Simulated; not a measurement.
## Where V_Li-P_O puts its levels in the gap of Li5SbO5 (C2/m)

Aim: at which Fermi levels does V_Li-P_O in Li5SbO5 (C2/m) change its charge? The model is a cell of 44 host atoms with 1 site emptied and P put on another atom's site.

Calculated with an electronic-structure code; place-levels on PBEsol runs: charge-transition levels and formation energies with image-charge correction and potential alignment at the atomic sites.

### Step 1. Set-up

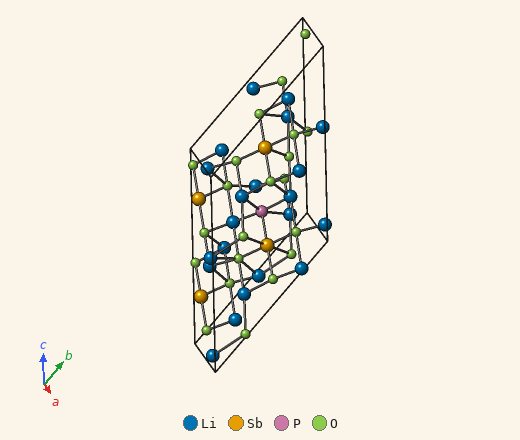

Start, viewed slightly off an axis; lithium blue, antimony orange, phosphorus pink, oxygen green. Bonds to atoms that aren't drawn are left out. Some periodic images of atoms are drawn too.

The cell holds 43 atoms: 19 Li, 4 Sb, 1 P and 19 O. Cell: a = 7.062 Å, b = 9.527 Å, c = 10.478 Å, α = 41.0°, β = 91.5°, γ = 76.7°. It derives from Li5SbO5 (space group C2/m). Nearest the centre at fractional (0.263, 0.479, 0.237): P24 at 0.96 Å, Li4 at 2.10 Å, Li9 at 2.17 Å, Li10 at 2.17 Å, Li12 at 2.19 Å, O36 at 2.33 Å, O34 at 2.44 Å, O33 at 2.44 Å.

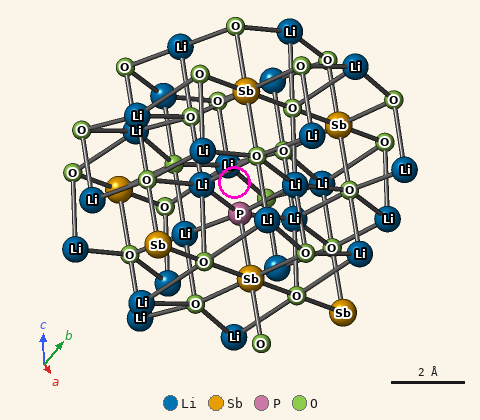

The atoms within 5 Å of the centre. A ring marks the centre wherever it is empty.

The host's dielectric constants go in as inputs: (3.28, 3.42, 3.24) for the electrons alone, principal values (10.17, 11.71, 14.19) with the ions, computed on the host (DFPT, PBEsol).

The cell's shortest repeat is 7.1 Å.

### Step 2. Charge states

Levels follow from differences of total energies between charge states, each relaxed by itself.

Random displacements of about 0.05 Å break the site symmetry at the start, so that the relaxation can reach a distorted minimum if there is one. Forces are taken at the zone centre alone. The cell holds 3 electrons more than the neutral one, with a uniform background that keeps it neutral on the whole. The electron count is odd, so at least one spin is unpaired; this run locks the moment at 1 μB.

One state's input; the others differ in charge, spin, start and seed, and in occupations where the table says so.

File qm3_M1.relax/input.yaml:

```yaml
crystal:
  lattice:
    - [-1.88092546, 4.0285763, 5.48682516]
    - [7.79159552, 0.0, 5.48255518]
    - [9.67252099, 4.0285763, -0.00426998]
  atoms:
    - { symbol: Li, position: [0.18438463, 0.47270796, 0.31561537] }
    - { symbol: Li, position: [0.18438463, 0.47270796, 0.81561537] }
    - { symbol: Li, position: [0.68438463, 0.97270796, 0.31561537] }
[... 1 atom line left out ...]
    - { symbol: Li, position: [0.25, 0.25, 0.25] }
[... 4 atom lines left out ...]
    - { symbol: Li, position: [0.08574006, 0.77428776, 0.91425994] }
    - { symbol: Li, position: [0.58574006, 0.27428776, 0.41425994] }
[... 1 atom line left out ...]
    - { symbol: Li, position: [0.41425994, 0.72571224, 0.08574006] }
[... 4 atom lines left out ...]
    - { symbol: Li, position: [0.31561537, 0.02729204, 0.68438463] }
    - { symbol: Li, position: [0.81561537, 0.52729204, 0.18438463] }
[... 1 atom line left out ...]
    - { symbol: Sb, position: [0.0, 0.0, 0.0] }
[... 1 atom line left out ...]
    - { symbol: Sb, position: [0.5, 0.5, 0.0] }
    - { symbol: Sb, position: [0.5, 0.5, 0.5] }
    - { symbol: O, position: [0.34036769, 0.48539448, 0.15963231] }
[... 3 atom lines left out ...]
    - { symbol: O, position: [0.25, 0.75, 0.25] }
    - { symbol: O, position: [0.25, 0.75, 0.75] }
    - { symbol: O, position: [0.75, 0.25, 0.25] }
[... 1 atom line left out ...]
    - { symbol: O, position: [0.41968604, 0.26177547, 0.08031396] }
    - { symbol: O, position: [0.41968604, 0.26177547, 0.58031396] }
    - { symbol: O, position: [0.91968604, 0.76177547, 0.08031396] }
[... 1 atom line left out ...]
    - { symbol: O, position: [0.08031396, 0.23822453, 0.41968604] }
[... 2 atom lines left out ...]
    - { symbol: O, position: [0.58031396, 0.73822453, 0.91968604] }
[... 1 atom line left out ...]
    - { symbol: O, position: [0.15963231, 0.01460552, 0.84036769] }
    - { symbol: O, position: [0.65963231, 0.51460552, 0.34036769] }
    - { symbol: O, position: [0.65963231, 0.51460552, 0.84036769] }
  supercell: [1, 1, 1]
  defects: [{ vacancy: 0 }, { substitution: { at: 24, symbol: P } }]
total_charge: -3
basis:
  ecutwfc: 420
  xc_grid: 2
hamiltonian:
  xc: pbesol
kpoints:
  mp_grid: { grid: [1, 1, 1] }
magnetization:
  spin_polarized: true
  initial_magnetization: 1
  spin_locking: { lock_magnetization: hard }
scf:
  occupations: { method: fixed }
  max_iter: 100
output:
  forces: true
  charged_corrections:
    epsilon: [3.28, 3.42, 3.24]
    static_epsilon: [[14.06, 0.0, 0.71], [0.0, 11.71, 0.0], [0.71, 0.0, 10.3]]
    defect_position: [0.26258, 0.478611, 0.23742]
relax:
  f_tol: 0.02
  max_steps: 80
  random_displacement: { amplitude: 0.05, seed: 5931 }
checkpoint:
  write: "../qm3_M1.relax.run"
  compress: false
  write_wavefunctions: true
  write_every: 100000
```

On the command line:

```sh
dft run input.yaml --threads 2 --pin off --max-ram 3768MiB --backend cpu --events-out ev --progress --plain --runs-dir out
```

The relaxed structure is kept and the sampling changed to a 2×2×2 shifted mesh.

The run of this state that the levels use, under PBEsol:

File qm3_M1.point/input.yaml:

```yaml
crystal:
  checkpoint: "../qm3_M1.relax.run"
  host: checkpoint
total_charge: -3
basis:
  ecutwfc: 420
  xc_grid: 2
hamiltonian:
  xc: pbesol
kpoints:
  mp_grid: { grid: [2, 2, 2], shift: [0.5, 0.5, 0.5] }
magnetization:
  spin_polarized: true
  initial_magnetization: 1
  spin_locking: { lock_magnetization: hard }
scf:
  occupations: { method: fermi_dirac, width: 0.01 }
  max_iter: 100
output:
  forces: true
  eigenvalues: true
  charged_corrections:
    epsilon: [3.28, 3.42, 3.24]
    static_epsilon: [[14.06, 0.0, 0.71], [0.0, 11.71, 0.0], [0.71, 0.0, 10.3]]
    defect_position: [0.26258, 0.478611, 0.23742]
  eigenstates: { localisation: true }
  populations: true
  efg: {}
checkpoint:
  read: "../qm3_M1.relax.run"
  write: "../qm3_M1.point.run"
  compress: false
  write_wavefunctions: false
  write_every: 100000
```

Relaxations under PBEsol at the zone centre alone; times on 2 threads of Arm Neoverse V1, shared host:

```
charge  moment (μB)  occupations        outcome  steps  largest displacement against the far atoms (Å)     time
    −3            1        fixed      converged     11                                            0.67     75 s
    −2            0        fixed      converged     12                                            0.67     39 s
    −2            2        fixed      converged     10                                            0.71     77 s
    −1            1        fixed      converged     13                                            0.59     96 s
     0            0        fixed  not converged      -                                               -     20 s
     0            0  fermi-dirac      converged     19                                            1.29     78 s
     0            2        fixed      converged     13                                            0.74    100 s
    +1            1        fixed      converged     32                                            1.72  4.8 min
```

Single points under PBEsol at a 2×2×2 shifted mesh; times on 2 threads of Arm Neoverse V1, shared host:

```
charge  moment (μB)  occupations    outcome     time
    −3            1  fermi-dirac  converged  1.8 min
    −2            0  fermi-dirac  converged     42 s
    −2            2  fermi-dirac  converged  1.8 min
    −1            1  fermi-dirac  converged  1.8 min
     0            0  fermi-dirac  converged     47 s
     0            2  fermi-dirac  converged  1.9 min
    +1            1  fermi-dirac  converged  1.8 min
```

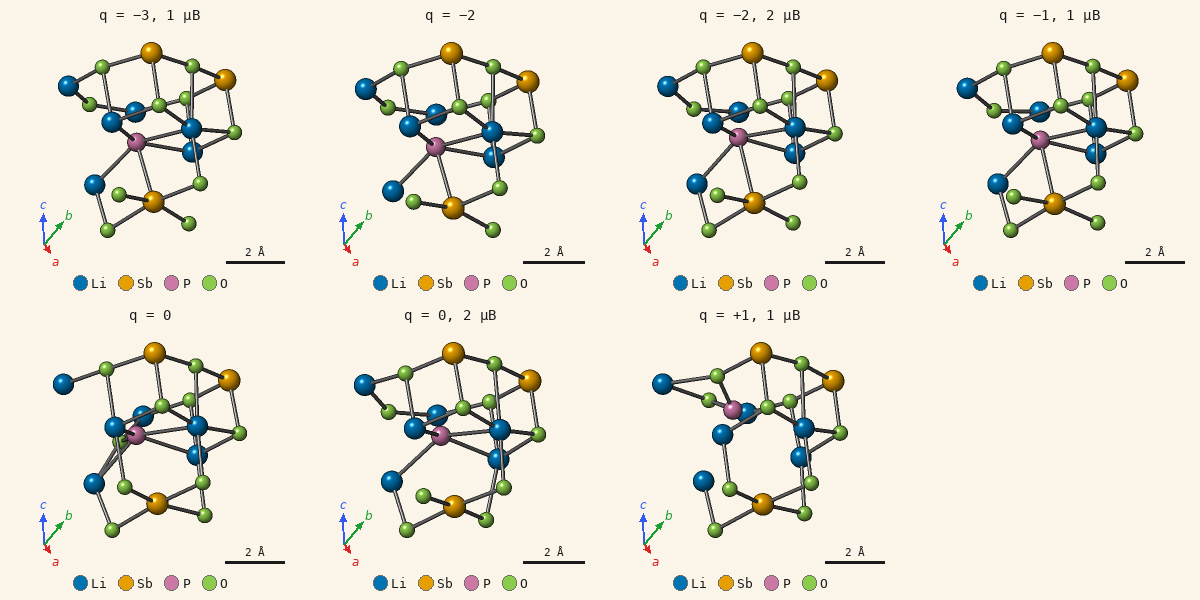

The structures near the centre after relaxation with PBEsol, by charge.

Distances (Å) from the ideal centre to the nearest atoms after relaxation with PBEsol:

```
charge  moment (μB)      1.       2.       3.       4.       5.       6.
    −3            1  P 0.60  Li 2.28  Li 2.32  Li 2.32   O 2.56  Li 2.69
    −2            0  P 0.62  Li 2.26  Li 2.31  Li 2.33   O 2.57  Li 2.70
    −2            2  P 0.42  Li 2.34  Li 2.34  Li 2.35   O 2.41  Li 2.64
    −1            1  P 0.48  Li 2.35  Li 2.36  Li 2.39   O 2.45  Li 2.62
     0            0  P 0.43   O 1.75  Li 2.29  Li 2.30  Li 2.45   O 2.69
     0            2  P 0.27   O 2.41  Li 2.41  Li 2.42  Li 2.47  Li 2.54
    +1            1  P 0.80   O 2.18   O 2.22  Li 2.33  Li 2.42  Li 2.43
```

### Step 3. place-levels, PBEsol

A charged cell interacts with its images and the background, and its potential has another zero than the host's. place-levels removes the first by a point-charge model, screened by the static dielectric constant since the ions have relaxed around the charge, and the second by comparing potentials at atoms far from the defect.

The host is a run of the defect-free crystal in the same cutoffs, grids and k-points, so that basis and sampling errors cancel in part in the differences. The host is run in a cell of 22 atoms on a matching mesh. Its band edges are searched through the zone by a band path, so the gap is smaller than, or equal to, that on the mesh. Chemical potentials are energies per atom of Li (bcc), O (O2 molecule) and P (black phosphorus), run with the same functional and cutoff.

File levels.point.yaml:

```yaml
host:
  run: host.point.run
states: [qm3_M1.point.run, qm2.point.run, qm2_M2.point.run, qm1_M1.point.run, q0.point.run, q0_M2.point.run, qp1_M1.point.run]
geometry_from:
  qm3_M1.point.run: qm3_M1.relax.run
  qm2.point.run: qm2.relax.run
  qm2_M2.point.run: qm2_M2.relax.run
  qm1_M1.point.run: qm1_M1.relax.run
  q0.point.run: q0.relax_smeared.run
  q0_M2.point.run: q0_M2.relax.run
  qp1_M1.point.run: qp1_M1.relax.run
  host.point.run: host.relax.run
chemical_potentials:
  Li:
    energy: -202.99658
    dataset: "<sha256 of the dataset>"
  O:
    energy: -558.282649
    dataset: "<sha256 of the dataset>"
  P:
    energy: -740.035931
    dataset: <sha256 of the dataset>
```

On the command line:

```sh
dft place-levels levels.point.yaml -- --threads 2 --pin off --max-ram 3768MiB
```

Numbers of over 12 decimals in the logs are rounded to 6 here.

Log:

```text
[... repeated set-up lines and file paths are left out, and long positions are rounded to six places ...]
(+1/0) 2.933 eV above the valence edge, 0.220 eV under the conduction edge; not on the lower envelope
(0/-1) 2.196 eV above the valence edge, 0.957 eV under the conduction edge; not on the lower envelope
(-1/-2) 2.164 eV above the valence edge, 0.989 eV under the conduction edge; not on the lower envelope
(-2/-3) 3.199 eV above the valence edge (+4.391 eV without the band-filling correction), in the conduction band
(+1/-2) 2.431 eV above the valence edge, 0.722 eV under the conduction edge: charges between them are lowest nowhere
formation energy of charge +1: +5.759 eV with the Fermi level at the valence edge
formation energy of charge 0: +8.692 eV with the Fermi level at the valence edge
formation energy of charge -1: +10.888 eV with the Fermi level at the valence edge
formation energy of charge -2: +13.053 eV with the Fermi level at the valence edge
formation energy of charge -3: +16.251 eV with the Fermi level at the valence edge
  edges by pbesol, gap 3.154 eV; the host is sampled to repeats of 14.12 Å
  the defect's cells are sampled to repeats of 14.12 Å, like sampling
  charge +1: -40920.4595 eV with its correction of +0.404 eV, at epsilon [[14.06, 0, 0.71], [0, 11.71, 0], [0.71, 0, 10.3]], aligned at sites: +0.1762 eV, mean over 27 atomic sites at or beyond 3.53 Å from the defect at [0.2626, 0.4786, 0.2374], with [...]
  charge 0: +0.000 eV for its dipole among its images, +1.832 omitted
  charge -1: -40905.3526 eV with its correction of -0.016 eV, at epsilon [[14.06, 0, 0.71], [0, 11.71, 0], [0.71, 0, 10.3]], aligned at sites: +0.2438 eV, mean over 27 atomic sites at or beyond 3.53 Å from the defect at [0.2626, 0.4786, 0.2374], with [...]
  charge -2: -40898.1995 eV with its correction of +0.422 eV, at epsilon [[14.06, 0, 0.71], [0, 11.71, 0], [0.71, 0, 10.3]], aligned at sites: +0.2442 eV, mean over 27 atomic sites at or beyond 3.53 Å from the defect at [0.2626, 0.4786, 0.2374], with [...]
  charge -3: -40888.8202 eV with its correction of +0.960 eV, at epsilon [[14.06, 0, 0.71], [0, 11.71, 0], [0.71, 0, 10.3]], aligned at sites: +0.3627 eV, mean over 27 atomic sites at or beyond 3.53 Å from the defect at [0.2626, 0.4786, 0.2374], with [...]
  states[0] (qm3_M1.point.run): levels filled in part (TS 0.003 eV): its energy is of no whole electron's
  charge 0: states[5] (q0_M2.point.run) stands 0.694 eV higher, with a moment of 2.00 μB against 0.00
  charge -2: states[2] (qm2_M2.point.run) stands 1.915 eV higher, with a moment of 2.00 μB against 0.00
  states[2] (qm2_M2.point.run): levels filled in part (TS 0.005 eV): its energy is of no whole electron's
  of states[6] (qp1_M1.point.run): how wide its charge is, is not read beside other atoms or cores, and a band state would take no correction. [...]
  of states[4] (q0.point.run): the far atoms show a dipole or second moment of the defect's charge, for which the correction takes or leaves out 1.832 eV: further moments aren't read, and the relaxed atoms' own pattern can pass for one, so compare a larger [...]
  of states[3] (qm1_M1.point.run): how wide its charge is, is not read beside other atoms or cores, and a band state would take no correction. [...]
  of states[1] (qm2.point.run): how wide its charge is, is not read beside other atoms or cores, and a band state would take no correction. [...]
  of states[0] (qm3_M1.point.run): how wide its charge is, is not read beside other atoms or cores, and a band state would take no correction. [...]
  of states[5] (q0_M2.point.run): its alignment with the host at atomic sites is doubtful: the mean over the far sites moves by -0.0534 eV from their farther parts to their nearer, more than 0.05 eV. [...]
  of states[2] (qm2_M2.point.run): how wide its charge is, is not read beside other atoms or cores, and a band state would take no correction. [...]
```

Wall time 0.41 s (2 threads of Arm Neoverse V1, shared host).

Under PBEsol the gap is 3.15 eV, (+1/0) 2.93, (0/−1) 2.20, (−1/−2) 2.16, (−2/−3) 3.20 (outside the gap) (with band filling) eV; the steps are inverted, so the lowest state changes at (+1/−2) 2.43 eV.

Levels between the charges placed, in eV above the valence top:

```
        gap (eV)  (+1/0)  (0/−1)  (−1/−2)  (−2/−3)
PBEsol      3.15    2.93    2.20     2.16     3.20
```

Corrections by state:

```
charge  moment (μB)  image terms and alignment (eV)  band filling (eV)                                  ε used  over the lowest of its charge, as the program ranks them, band filling apart (eV)
    +1          1.0                           0.404                  -  principal values (10.17, 11.71, 14.19)                                                                              0.000
     0          0.0                           0.000                  -                                       -                                                                              0.000
    −1          1.0                          -0.016                  -  principal values (10.17, 11.71, 14.19)                                                                              0.000
    −2          0.0                           0.422                  -  principal values (10.17, 11.71, 14.19)                                                                              0.000
    −3          1.0                           0.960             -1.192  principal values (10.17, 11.71, 14.19)                                                                              0.000
     0          2.0                           0.000                  -                                       -                                                                              0.694
    −2          2.0                           0.221                  -  principal values (10.17, 11.71, 14.19)                                                                              1.915
```

From the program's caveats on the states, each cut to its opening words:

- charge +1 (1 μB), −1 (1 μB), −2, −3 (1 μB), −2 (2 μB): how wide its charge is, is not read beside other atoms or cores, and a band state would take no correction
- charge +1 (1 μB): its alignment with the host at atomic sites is doubtful: the mean over the far sites moves by +0.1049 eV from their farther parts to their nearer, more than [...]
- charge +1 (1 μB): the host's ions (past the first shell or, of a walk that freed a part, those that it held) aren't shown at rest: they stand up to 0.327 Å off their sites, 1.68 [...]
- charge +1 (1 μB): its sublattices stand up to 0.1650 Å off the host's, which by the two runs' forces adds about +0.05 eV to its energy against the host's, and moves the band [...]
- charge +1 (1 μB): its displacements don't fall off away from the defect: farther atoms stand 0.093 Å off the host's places
- charge 0: the far atoms show a dipole or second moment of the defect's charge, for which the correction takes or leaves out 1.832 eV: further moments aren't read, and [...]
- charge 0: its sublattices stand up to 0.2213 Å off the host's, which by the two runs' forces adds about +0.03 eV to its energy against the host's, and moves the band [...]
- charge 0, −3 (1 μB): its displacements don't fall off away from the defect: farther atoms stand 0.083 Å off the host's places
- charge −1 (1 μB): its displacements don't fall off away from the defect: farther atoms stand 0.078 Å off the host's places
- charge −2: the far atoms show a dipole or second moment of the defect's charge, for which the correction takes or leaves out 0.148 eV: further moments aren't read, and [...]
- charge −2: its displacements don't fall off away from the defect: farther atoms stand 0.092 Å off the host's places
- charge −3 (1 μB): a band-filling correction moves a carrier to the host's band edge, which changes its energy by -1.192 eV
- charge −3 (1 μB): its alignment with the host at atomic sites is doubtful: the mean over the far sites moves by -0.0857 eV from their farther parts to their nearer, more than [...]
- charge −3 (1 μB): the host's ions (past the first shell or, of a walk that freed a part, those that it held) aren't shown at rest: they stand up to 0.312 Å off their sites, 1.17 [...]

Chemical potentials of the elements' reference phases, run alike. Formation energy by charge state (elemental references; gap 3.15 eV):

```
charge  at valence top (eV)  at conduction bottom (eV)  correction included (eV)
    +1                 5.76                       8.91                      0.40
     0                 8.69                       8.69                      0.00
    −1                10.89                       7.73                     -0.02
    −2                13.05                       6.75                      0.42
    −3                16.25                       6.79                     -0.23
```

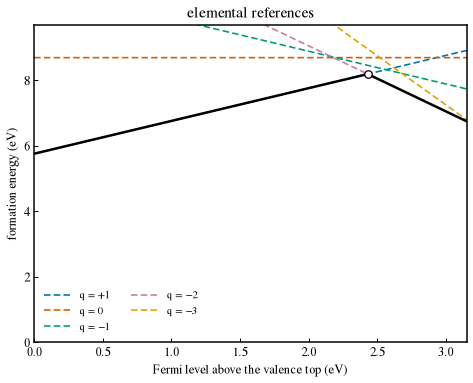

Formation energy against Fermi level; the thick line follows the lowest charge state and circles mark the transition levels.

[end of part 1 of 2]

[Logs are printed without paths, hosts, clocks, repeated set-up lines and the standing remarks that a program may print on its own settings, such as how far it seeks lower states.]

[Hosts, paths, dates, database ids (printed as entryN), source tags and the programs' standing remarks are cut or masked in the printed files.]

[Where a table of states has a column of steps, it counts the stored structures, which are thinned; the runs took as many ionic steps or more.]

[A defect's name tells the site on which it was built; relaxed atoms can leave that site.]

[For some hosts the program warned that the k-mesh of the response run may be too coarse for force constants and the static dielectric constant; such warnings are not shown here.]
